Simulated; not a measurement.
# CaClF: crystal structure

CaClF in the tetragonal space group P4/nmm, with a = 3.845 Å and c = 6.765 Å. Cell and atoms were relaxed with PBEsol.

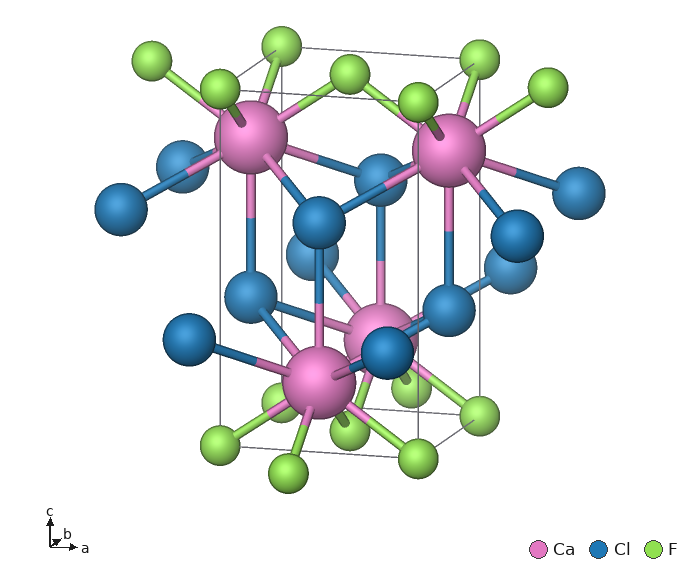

Thin lines mark the conventional cell. Atoms beyond the cell are drawn where they complete the neighbours of those inside.

Each Ca has five Cl and four F neighbours, four at 2.33 Å and five at 2.93–3.03 Å, at the corners of a distorted tricapped trigonal prism. Each Cl is bound to five Ca. Each F is bound to four Ca. The bonds link all atoms into one three-dimensional net.

With 2 formula units in a cell of 100.0 Å³ the density is 3.14 g/cm³. Whether CaClF takes this structure at room conditions isn't tested here.

Cost of the run (cell relaxation, PBEsol, CaClF, 6 atoms, k-mesh 7×7×4, cutoff 420 eV): 10 s of wall time on 4 threads of Arm Neoverse V1, shared host.
